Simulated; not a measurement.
# Nb_Si (0) in a 108-atom cell of SiC (P6_3mc), part 2 of 2

Aim: the structure, spin and electronic states of Nb_Si in SiC (P6_3mc) with charge 0. The model is a cell of 108 host atoms with 1 Si taken out and 1 Nb put in.

Plane-wave PAW DFT, r2SCAN; relaxation and single points of a defect supercell.

So far: The structure; Relaxing the atoms, r2SCAN.

## Step 3: Single point on the relaxed structure

Level of this step: plane-wave PAW DFT, r2SCAN; single point of a neutral defect supercell on the structure relaxed with r2SCAN; PAW set soft_1.

Defect states can disperse in a cell of this size, so the energy is taken again at a 2×2×2 shifted mesh, on the relaxed structure. This run also reports how far each state near the gap is spread, and the spin density at the nuclei.

The sampling is now a 2×2×2 shifted mesh.

q0_M1.point/input.yaml reads:

```yaml
crystal:
  checkpoint: "../q0_M1.relax.run"
  host: checkpoint
basis:
  ecutwfc: 500
  xc_grid: 2
hamiltonian:
  xc: r2scan
  pseudopotentials: { kind: paw, paw: { folder: soft_1 } }
kpoints:
  mp_grid: { grid: [2, 2, 2], shift: [0.5, 0.5, 0.5] }
magnetization:
  spin_polarized: true
  initial_magnetization: 1
  spin_locking: { lock_magnetization: hard }
scf:
  occupations: { method: fermi_dirac, width: 0.01 }
  max_iter: 100
output:
  forces: true
  eigenvalues: true
  charged_corrections:
    epsilon: [7.09, 7.09, 7.35]
    static_epsilon: [10.43, 10.43, 10.95]
    defect_position: [0.666667, 0.666667, 0.499722]
  eigenstates: { localisation: true }
  populations: true
  efg: {}
checkpoint:
  read: "../q0_M1.relax.run"
  write: "../q0_M1.point.run"
  compress: false
  write_wavefunctions: false
  write_every: 100000
```

On the command line:

```console
$ dft run input.yaml --threads 4 --pin off --max-ram 15073MiB --backend cpu --events-out ev --progress --plain --runs-dir out
```

Numbers of over 12 decimals in the logs are rounded to 6 here.

What it wrote:

```text
[...]
crystal.checkpoint: the structure is that of <dir>, a `relax` run, at its step 8: its result, under r2scan at a charge of 0 e; 108 atoms read, 0 with a starting moment; crystal.structure_sha256 for this input is
Nb: output.efg is read without spin–orbit coupling, which moves field gradients at and beside such atoms by some per cent and up to a factor of two; PAW files take it under magnetization.noncollinear and magnetization.spin_orbit
[...]
Crystal: 108 atoms, lattice volume = 1116.095 Å³
Basis set: ecut = 500 eV, 28399 PW (Γ), exchange–correlation on 144×144×240 points (8 copies of the dense FFT grid, shifted against one another)
Bands: 329, of which v1, the nominal top of the filled ones, is band 221 counted from 1 (220 counted from 0)
Symmetry: 1 space group operations
[...]
k-points: 4 of 8 (time reversal used)
[...]
Stability of the state it starts from, as read at its close in the collinear treatment: not read, because the mixer in use, unlike msr1, does not test its closes by its own steps (another_mixer); its run was given moments
Starting moments: Σ|m| = 1 μB on 108 of 108 sites; this step starts from the density that it was given
[...]
SCF iter  15: F=-52052.994861 eV  HF=-52052.994861 eV  |F-HF|=1.47e-9  |Δ(HF+E_count)|=   3.27e-8  Δρ=5.86e-7 (↑5.86e-7 ↓3.82e-7)  dr2=5.59e-9  dr2_τ=8.62e-11  dr2_m=4.72e-10  M=1.000 μB ∫|m|=1.163 μB  ethr=5.35e-12  ⟨swp⟩=5.5  Hψ=9484  notcnv=0
SCF 1 converged in 15 iterations: F = -52052.994861 eV  dr2 = 5.59e-9
[...]
this state was not tested for a lower state beside it, because the mixer in use, unlike msr1, does not test its closes by its own steps (another_mixer; see scf.mixing.algorithm and scf.lower_state_search)
SCF converged after 15 iterations
Magnetization: 1.0000 μB (221.0000 up, 220.0000 down)
Absolute magnetization: 1.1665 μB (∫|ρ↑−ρ↓|, with the PAW one-centre terms)
[...]
Per-site moments (μB) at R_I (Å): [(1.5203088381673628e-5, 0.776084), (0.000144271, 0.775463), (0.000623868, 0.776359), [... 105 left out ...]
Free energy (F): -52052.994861 eV
[...]
Internal energy: -52052.994859 eV  (E = F + TS)
E sigma→0 (E₀):  -52052.994860 eV
Entropy (-TS):   -0.000003 eV (-0.000 meV/atom)
Fermi energy:    11.676759 (↑ 11.676759, ↓ 10.741062) eV
[...]
--- Forces (eV/Å), atoms counted from 1 ---
  atom   1  Si     0.04087671    -0.02273556     0.03289821
  atom   2  Si    -0.03907795     0.02512270     0.03781304
  [... 2 atoms left out ...]
  atom   5  Si    -0.02419484    -0.10686858    -0.00524889
  [... 23 atoms left out ...]
  atom  29  Si     0.11758097    -0.03248714    -0.03343597
  [... 23 atoms left out ...]
  atom  53  Si     0.06753464     0.08539457     0.01826235
  [... 5 atoms left out ...]
  atom  59  C     -0.30088182    -0.07881917    -0.20282742
  [... 3 atoms left out ...]
  atom  63  Si     0.03584203    -0.02146905     0.01741670
  [... 7 atoms left out ...]
  atom  71  C     -0.12884320     0.08886520    -0.05279949
  [... 17 atoms left out ...]
  atom  89  Si     0.08310829    -0.08919233    -0.01377009
  [... 11 atoms left out ...]
  atom 101  Nb     0.34689768    -0.18337253     0.28757302
  [... 2 atoms left out ...]
  atom 104  C      0.06384346    -0.04977825    -0.09888093
  [... 2 atoms left out ...]
  atom 107  C     -0.12099307     0.31336453    -0.13125092
  [... 1 atom left out ...]
  max |Σ_I F_I| component: 7.07e-2 eV/Å
--- PAW observables at the nuclei: V_zz in 10²¹ V/m², potentials from the cell's mean, atoms counted from 1 ---
  [... 8 lines on atoms farther from the defect left out ...]
  atom   5  Si V_zz =    -0.831947   η = 0.8822   by run symmetry: allowed
            electrostatic potential = -1361.559216 V   contact ρ = 12850.685194 e/Å³   contact ρ_s (e/Å³): all electrons +0.010884, valence +0.010829
  [... 46 lines on atoms farther from the defect left out ...]
  atom  29  Si V_zz =    -0.653647   η = 0.7069   by run symmetry: allowed
[...]
atom  53  Si V_zz =    -0.839279   η = 0.8764   by run symmetry: allowed
[...]
atom  59  C  V_zz =    -1.268203   η = 0.4671   by run symmetry: allowed
[...]
atom  63  Si V_zz =    -0.700361   η = 0.9212   by run symmetry: allowed
[...]
atom  71  C  V_zz =    -1.330709   η = 0.3129   by run symmetry: allowed
[...]
atom  89  Si V_zz =    -0.676181   η = 0.7733   by run symmetry: allowed
[...]
atom 101  Nb V_zz =    +8.215241   η = 0.6781   by run symmetry: allowed
[...]
atom 104  C  V_zz =    -1.488545   η = 0.2928   by run symmetry: allowed
[...]
atom 107  C  V_zz =    -1.262899   η = 0.4684   by run symmetry: allowed
[...]
--- Band table (eV; the first three rows and the last of 8) ---
[...]
[... further k-points left out ...]
--- Löwdin populations: 108 sites ---
  site symbol       q [e]    m [muB]
     0     Si      2.9323     0.0001
     1     Si      2.9355     0.0011
  [... 2 atoms left out ...]
     4     Si      2.9505     0.0035
  [... 23 atoms left out ...]
    28     Si      2.9536     0.0177
  [... 23 atoms left out ...]
    52     Si      2.9505     0.0033
  [... 5 atoms left out ...]
    58      C      4.9260    -0.0146
  [... 3 atoms left out ...]
    62     Si      2.9465     0.0034
  [... 7 atoms left out ...]
    70      C      4.9244    -0.0136
  [... 17 atoms left out ...]
    88     Si      2.9551     0.0194
  [... 11 atoms left out ...]
   100     Nb     12.0891     0.7974
  [... 2 atoms left out ...]
   103      C      4.9332    -0.0042
  [... 2 atoms left out ...]
   106      C      4.9259    -0.0146
  [... 1 atom left out ...]
  spilling = 0.009986 (of n_electrons = 441.000000)
```

The job ended after 12 min (4 threads of Arm Neoverse V1, shared host; peak memory 9.2 GiB).

Under r2SCAN at a 2×2×2 shifted mesh the largest force component on this structure is 0.35 eV/Å, so it isn't at rest in these settings.

States next to the filling edge at the first k-point, on the run's own zero (eigenstates.tsv). The participation number counts the atoms that a state is spread over, of 108; bands count from 0.

| spin | band | energy (eV) | occupation | participation | largest share on | share |
| --- | --- | --- | --- | --- | --- | --- |
| down | 214 | 8.925 | 1.00 | 34.3 | C71 | 0.10 |
| down | 215 | 8.973 | 1.00 | 61.6 | C104 | 0.04 |
| down | 216 | 9.082 | 1.00 | 76.0 | Nb101 | 0.03 |
| down | 217 | 9.112 | 1.00 | 59.3 | C104 | 0.05 |
| down | 218 | 9.157 | 1.00 | 74.9 | C55 | 0.02 |
| down | 219 | 9.286 | 1.00 | 80.2 | C58 | 0.02 |
| down | 220 | 12.231 | 0.00 | 55.3 | Nb101 | 0.08 |
| down | 221 | 12.312 | 0.00 | 67.8 | Nb101 | 0.08 |
| down | 222 | 12.437 | 0.00 | 9.7 | Nb101 | 0.31 |
| down | 223 | 12.540 | 0.00 | 35.1 | Nb101 | 0.14 |
| down | 224 | 12.762 | 0.00 | 42.1 | Nb101 | 0.12 |
| up | 215 | 8.967 | 1.00 | 62.7 | C104 | 0.04 |
| up | 216 | 9.069 | 1.00 | 78.5 | Nb101 | 0.02 |
| up | 217 | 9.102 | 1.00 | 64.9 | C104 | 0.04 |
| up | 218 | 9.150 | 1.00 | 74.9 | C103 | 0.02 |
| up | 219 | 9.279 | 1.00 | 80.5 | C58 | 0.02 |
| up | 220 | 11.554 | 1.00 | 3.6 | Nb101 | 0.52 |
| up | 221 | 12.146 | 0.00 | 4.8 | Nb101 | 0.44 |
| up | 222 | 12.176 | 0.00 | 40.5 | Nb101 | 0.12 |
| up | 223 | 12.316 | 0.00 | 52.1 | Nb101 | 0.10 |
| up | 224 | 12.671 | 0.00 | 65.6 | Nb101 | 0.08 |
| up | 225 | 12.697 | 0.00 | 57.5 | Nb101 | 0.09 |

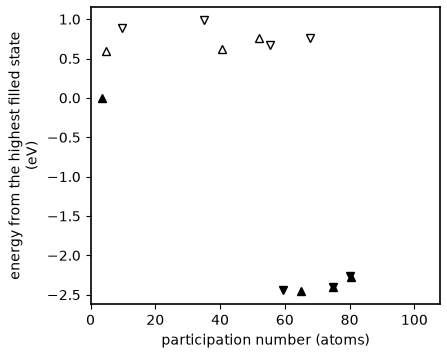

States next to the filling edge at the first k-point: energy against spread. Filled marks are occupied, open marks empty; triangles up and down are the spins.

Under r2SCAN at the first k-point of a 2×2×2 shifted mesh, the highest filled state is spin up, spread over 4 of 108 atoms, and the lowest empty one, 0.59 eV above it, is spin up, spread over 5 of 108 atoms.

Löwdin populations of the atoms near the centre, and their excess over far atoms of the same element, which can also hold differences between inequivalent host sites (the log counts sites from 0):

| atom | distance from the centre (Å) | electrons | excess |
| --- | --- | --- | --- |
| Nb101 | 0.05 | 12.089 | - |
| C107 | 2.03 | 4.926 | -0.052 |
| C59 | 2.03 | 4.926 | -0.052 |
| C71 | 2.04 | 4.924 | -0.054 |
| C104 | 2.09 | 4.933 | -0.045 |
| Si5 | 3.09 | 2.951 | 0.010 |
| Si53 | 3.09 | 2.950 | 0.009 |
| Si29 | 3.10 | 2.954 | 0.013 |

The largest moments in the atoms' spheres: Nb101 0.37, Si77 0.01, Si89 0.01, Si99 0.01, Si65 0.01, C59 -0.01 μB.

Isotropic hyperfine couplings from the contact spin densities (Fermi contact term with core polarisation, no dipolar part), the largest:

| atom | isotope | distance from the centre (Å) | contact spin density (e/Å³) | A (MHz) |
| --- | --- | --- | --- | --- |
| Nb101 | 93Nb | 0.05 | -1.37 | -222.1 |
| Si99 | 29Si | 3.13 | 0.344 | -45.2 |
| Si89 | 29Si | 3.10 | 0.320 | -42.1 |
| Si77 | 29Si | 3.11 | 0.301 | -39.7 |
| Si51 | 29Si | 3.13 | 0.289 | -38.0 |
| Si29 | 29Si | 3.10 | 0.279 | -36.8 |
| Si65 | 29Si | 3.11 | 0.257 | -33.9 |
| C106 | 13C | 4.78 | 0.0708 | 11.8 |
| Si98 | 29Si | 3.12 | 0.0863 | -11.4 |
| Si50 | 29Si | 3.12 | 0.0824 | -10.8 |

From the caveats of place-levels on the r2SCAN run of this state at a 2×2×2 shifted mesh, each cut to its opening words:

- charge 0 (1 μB): flagged: stability check not made

## Step 4: What came out

```yaml
charge: 0
total_moment: 1.00 μB, locked in the input
energy_gained_in_the_first_finished_relaxation_of_this_state_as_set_up: 5.54 eV, from the randomly displaced start
largest_displacement_from_the_ideal_sites: 0.20 Å
neighbours_of_nb101: C 2.04, C 2.04, C 2.06, C 2.06, Si 3.09, Si 3.09, Si 3.09, Si 3.09, Si 3.10, Si 3.10, Si 3.10, Si 3.11, Si 3.11, Si 3.14 Å
move_of_nb101_off_its_site: 0.05 Å
highest_filled_state_at_the_first_k_point: spin up, spread over 4 of 108 atoms
lowest_empty_state_at_the_first_k_point: 0.59 eV above it, spin up, spread over 5 of 108 atoms
```

**Reading.** At charge 0 the cell relaxes by 5.54 eV from its start (a figure that depends in part on that start) in its first finished relaxation; after the last one (r2SCAN) atoms stand up to 0.20 Å from the ideal sites; at the first k-point the highest filled state is spread over 4 of 108 atoms and the lowest empty one lies 0.59 eV above it. place-levels (r2SCAN) holds charge 0 at 1 μB, and puts (+1/0) at 1.84 eV and (0/−1) at 2.37 eV (with band filling) above the valence top, with a gap of 2.37 eV. The energy fell by 5.538 eV from the randomly displaced start; against the sites as typed, C104 ends farthest off, by 0.20 Å, once the mean shift is taken out. Limits: r2SCAN makes the gap too small and tends to spread out bound carriers; force components of up to 0.35 eV/Å remain in a run at the final settings.

[Logs are printed without paths, hosts, clocks, repeated set-up lines and the standing remarks that a program may print on its own settings, such as how far it seeks lower states.]

[Hosts, paths, dates, database ids (printed as entryN), source tags and the programs' standing remarks are cut or masked in the printed files.]

[A defect's name tells the site on which it was built; relaxed atoms can leave that site.]

[For some hosts the program warned that the k-mesh of the response run may be too coarse for force constants and the static dielectric constant; such warnings are not shown here.]
